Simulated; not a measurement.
# Atoms in CsFeF₃

CsFeF₃, cubic, space group Pm3̄m (No. 221), a = 4.221 Å. The picture shows the structure after relaxing cell and atoms with PBEsol.

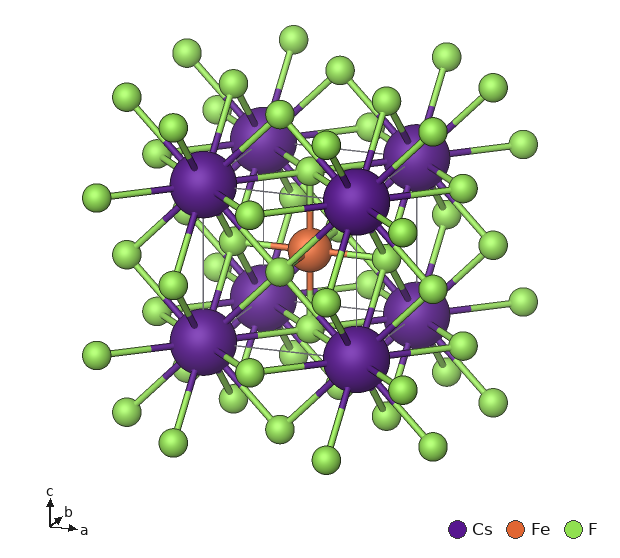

Atoms beyond the cell are drawn where they complete the neighbours of those inside.

## Questions

1. How many F atoms surround each Cs, and how are they arranged?
2. By how many F atoms is Fe surrounded, and in which shape?

## Answers

1. Twelve F, at the corners of a regular cuboctahedron, 2.98 Å away.
2. Six F, at the corners of a regular octahedron, 2.11 Å away.

The structure is taken as given: this run doesn't tell whether it is the form that the compound takes at room conditions.

Measured cost: 16 s on 4 threads of Arm Neoverse V2, shared host (cell relaxation, PBEsol, spin-polarised, CsFeF3, 5 atoms, k-mesh 8×8×8, cutoff 420 eV).
